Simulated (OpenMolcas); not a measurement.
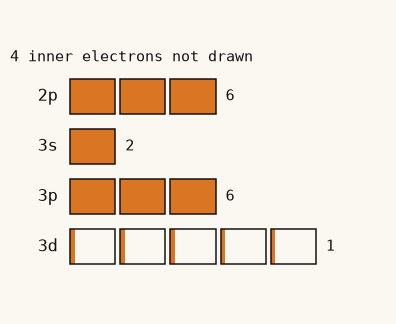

*The outer shells of the leading configuration of the lowest level: a box for each of the 2l + 1 orbitals, shaded by the share of the shell that is filled, with the electron count at the right.*

## Multiconfigurational calculation, with input and output: Ti³⁺

Ti³⁺, among 6 point charges of −0.5 e at 2.15 Å, tetragonal octahedron (D4h), axial distortion 0.86, whose field is part of the energies. Computed at this level: state-averaged CASSCF, active space 1 electron in the shell 3d, basis ANO-RCC-VDZP, DKH2 scalar Hamiltonian, spin-orbit coupling by RASSI with atomic mean-field integrals (OpenMolcas).

Input file:
```
&GATEWAY
Coord
1

Ti 0.0 0.0 0.0
Basis=ANO-RCC-VDZP
Group=XYZ
NoMove
AngMom=0.0 0.0 0.0
AMFI
XField
3 Angstrom 0
2.150000 0.000000 0.000000 -0.500000
0.000000 2.150000 0.000000 -0.500000
0.000000 0.000000 1.849000 -0.500000
&SEWARD
&RASSCF
FileOrb=start.orb
Symmetry=1
Spin=2
nActEl=1 0 0
Inactive=3 6
Ras2=5 0
CIRoot=5 5 1
SDav=5
CIMx=300
Iter=120 100
PrWF=0.3
OrbListing=Nothing
MaxOrb=0
>>> COPY $Project.JobIph JOB001
&RASSI
NrOfJobIphs=1 5
1 2 3 4 5
IphNames
JOB001
EJob
SpinOrbit
DIPRint=1.0
SOCoupling=1000.0
Subsets=2
Property=9
'ANGMOM' 1 'ANGMOM' 2 'ANGMOM' 3 'MLTPL  1' 1 'MLTPL  1' 2 'MLTPL  1' 3
'AMFI' 1 'AMFI' 2 'AMFI' 3
SOProperty=3
'ANGMOM' 1 'ANGMOM' 2 'ANGMOM' 3
```

The file start.orb holds starting orbitals from an earlier step. A driver script formed the levels outside the program, from RASSI's spin-orbit matrix and the active-space energies, averaged over the components of each term or state.

Run as:
```bash
OMP_NUM_THREADS=1 MOLCAS_MEM=1689 MOLCAS_PROJECT=a pymolcas a.inp > a.log  # once for each step of the input, in one work folder
```

The program's output (extracts):
```
--- SEWARD ---
Basis set label: TI.ANO-RCC...5S4P2D1F.

      Electronic valence basis set:
      ------------------
      Associated Effective Charge  22.000000 au
      Associated Actual Charge     22.000000 au
      Nuclear Model: Point charge

      Shell  nPrim  nBasis  Cartesian Spherical Contaminant
         s      21       5        X
         p      15       4        X
         d      10       2                 X
         f       6       1                 X
                  Relativistic Douglas-Kroll-Hess integrals:
                    - DKH order of Hamiltonian: 2
                    - DKH order of Properties : 0
                  Atomic mean-field integrals
--- RASSCF ---
Wave function specifications:
      -----------------------------

      Number of closed shell electrons          18
      Number of electrons in active shells       1
      Max number of holes in RAS1 space          0
      Max nr of electrons in RAS3 space          0
      Number of inactive orbitals                9
      Number of active orbitals                  5
      Number of secondary orbitals              20
      Spin quantum number                      0.5
      State symmetry                             1
Orbital specifications:
      -----------------------

      Symmetry species                           1   2
                                                ag  au
      Frozen orbitals                            0   0
      Inactive orbitals                          3   6
      Active orbitals                            5   0
      RAS1 orbitals                              0   0
      RAS2 orbitals                              5   0
      RAS3 orbitals                              0   0
      Secondary orbitals                         7  13
      Deleted orbitals                           0   0
      Number of basis functions                 15  19
      Number of CSFs                             5
      Number of root(s) required                 5
      Iter CI   SX   CI       RASSCF       Energy    max ROT     max BLB   max BLB  Level Ln srch  Step   QN
          iter iter root      energy       change     param      element    value   shift minimum  type update
 Nr of preliminary CI iterations:   1
        1   1    6    0  -853.33424176    0.00E+00   2.12E-01*   6  12 2 -2.38E-01*  0.27   0.00    SX    NO
        2   1    5    0  -853.41467879   -8.04E-02* -1.10E-02    4  10 2  6.11E-02*  0.39   0.00    SX    NO
        3   1    4    0  -853.41638535   -1.71E-03* -6.29E-03    3  12 2  3.99E-03*  0.38   0.00    SX    NO
        4   1    4    0  -853.41644057   -5.52E-05* -8.71E-04    4  10 2  1.74E-03*  0.38   0.00    SX    NO
        5   1    4    0  -853.41644285   -2.28E-06* -3.15E-04    4  10 2  2.51E-04*  0.38   1.25    QN   YES
        6   1    3    0  -853.41644295   -1.09E-07*  1.51E-05    4   7 2 -1.27E-05   0.38   0.99    QN   YES
        7   1    3    0  -853.41644295   -2.22E-10   6.34E-06    6  12 2 -4.21E-06   0.38   1.13    QN   YES
      Convergence after  7 iterations
        8   1    3    0  -853.41644295   -1.32E-11   6.34E-06    6  12 2 -6.79E-07   0.38   1.13    QN   YES
      Natural orbitals and occupation numbers for root  1
      sym 1:   1.000000   0.000000   0.000000  -0.000000  -0.000000
      Natural orbitals and occupation numbers for root  2
      sym 1:   0.000000   0.000000   0.000000   1.000000   0.000000
      Natural orbitals and occupation numbers for root  3
      sym 1:   0.000000   1.000000   0.000000   0.000000   0.000000
::    RASSCF root number  1 Total energy:   -853.42273972
::    RASSCF root number  2 Total energy:   -853.41810152
::    RASSCF root number  3 Total energy:   -853.41810152
::    RASSCF root number  4 Total energy:   -853.41654859
::    RASSCF root number  5 Total energy:   -853.40672344
--- RASSI ---
SPIN-FREE ENERGIES:
  (Shifted by EMIN (a.u.) =       -853.4227397180)

 SF State       Relative EMIN(au)   Rel lowest level(eV)    D:o, cm**(-1)      L_eff

     1             0.0000000000        0.0000000000              0.0000         2.0
     2             0.0046382005        0.1262118662           1017.9674         2.0
     3             0.0046382005        0.1262118662           1017.9674         2.0
     4             0.0061911312        0.1684692614           1358.7962         2.0
     5             0.0160162829        0.4358252612           3515.1678         2.0
     Dipole printing threshold changed to   1.00000000E+00
Eigenvalues of complex Hamiltonian:
   -----------------------------------
  (Shifted by EMIN (a.u.) =       -853.4227397180)

 SO State       Relative EMIN(au)   Rel lowest level(eV)    D:o, cm**(-1)     J-value

     1            -0.0001325491        0.0000000000              0.0000         1.1
     2            -0.0001325491        0.0000000000              0.0000         1.1
     3             0.0042331188        0.1187958756            958.1534         1.8
     4             0.0042331188        0.1187958756            958.1534         1.8
     5             0.0049019240        0.1369949923           1104.9391         1.7
     6             0.0049019240        0.1369949923           1104.9391         1.7
     7             0.0064034724        0.1778542067           1434.4909         1.4
     8             0.0064034724        0.1778542067           1434.4909         1.4
     9             0.0160778492        0.4411074102           3557.7712         2.2
    10             0.0160778492        0.4411074102           3557.7712         2.2
Weights of the five most important spin-orbit-free states for each spin-orbit state.

 SO State  Total energy (au)           Spin-free states, spin, and weights
 -------------------------------------------------------------------------------------------------------
    1        -0.000133       1 0.5  0.9756    4 0.5  0.0135    3 0.5  0.0055    2 0.5  0.0055    5 0.5  0.0000
    2        -0.000133       1 0.5  0.9756    4 0.5  0.0135    3 0.5  0.0055    2 0.5  0.0055    5 0.5  0.0000
    3         0.004233       2 0.5  0.4974    3 0.5  0.4974    5 0.5  0.0052    4 0.5  0.0000    1 0.5  0.0000
    4         0.004233       2 0.5  0.4974    3 0.5  0.4974    5 0.5  0.0052    4 0.5  0.0000    1 0.5  0.0000
    5         0.004902       3 0.5  0.4495    2 0.5  0.4495    4 0.5  0.0829    1 0.5  0.0181    5 0.5  0.0000
    6         0.004902       3 0.5  0.4495    2 0.5  0.4495    4 0.5  0.0829    1 0.5  0.0181    5 0.5  0.0000
    7         0.006403       4 0.5  0.9037    2 0.5  0.0450    3 0.5  0.0450    1 0.5  0.0064    5 0.5  0.0000
    8         0.006403       4 0.5  0.9037    2 0.5  0.0450    3 0.5  0.0450    1 0.5  0.0064    5 0.5  0.0000
    9         0.016078       5 0.5  0.9948    3 0.5  0.0026    2 0.5  0.0026    1 0.5  0.0000    4 0.5  0.0000
   10         0.016078       5 0.5  0.9948    3 0.5  0.0026    2 0.5  0.0026    1 0.5  0.0000    4 0.5  0.0000
 -------------------------------------------------------------------------------------------------------
```

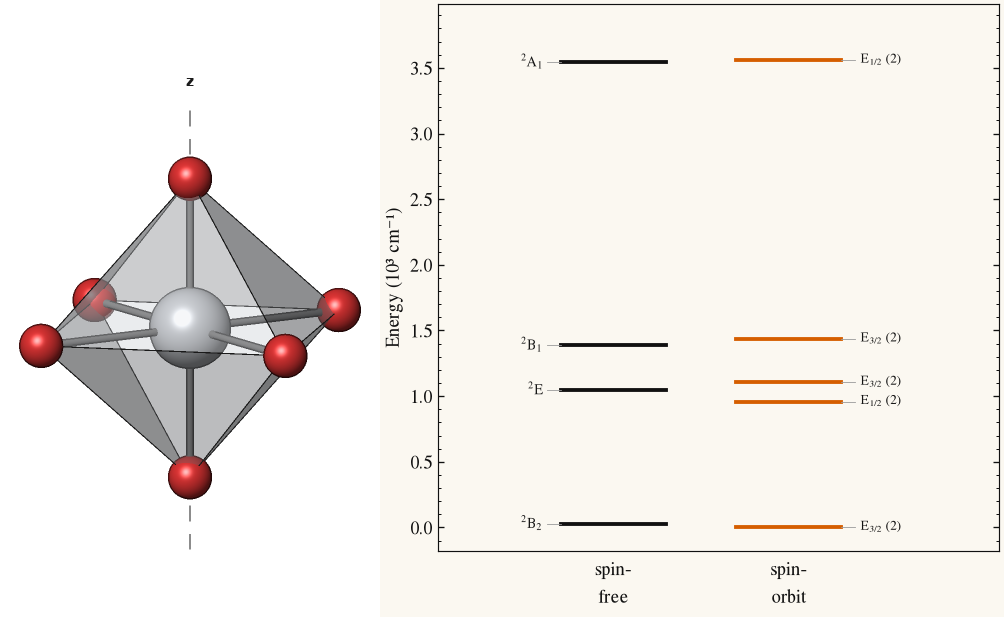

*Ti³⁺ (3d) among 6 point charges of −0.5 e at 2.15 Å, arranged as: tetragonal octahedron (D4h), axial distortion 0.86, with its levels. Labels give the representation in O, Td, D4 or D3 as the site allows (double group for half-integer spin) where it could be assigned and, in brackets, the degeneracy; spin-free states, where drawn, share the zero of the spin-orbit levels.*

The ground level is E₃/₂, a Kramers doublet, 100 % from states of spin multiplicity 2. Its principal g values are 1.02, 1.67 and 1.67. The next level lies at 958 cm⁻¹ (E₁/₂). The lowest spin-free state is ²B₂, from the free-ion D term; of the same spin there follow at 1,020 cm⁻¹ (²E), 1,360 cm⁻¹ (²B₁) and 3,520 cm⁻¹ (²A₁) above it.

Results in brief:

- outcome: converged
- energy of the lowest spin-free term: −853.42274 hartree
- energy of the lowest spin-orbit level: −853.42287 hartree
- largest spread among components of a term: 0.0 cm⁻¹
- hardware: 1 thread of Intel Xeon (Granite Rapids), 64 GiB of memory available, shared host
- wall time: 0.98 s

Remarks:

Limits: point charges lack covalency, field too small at true ligand charges.
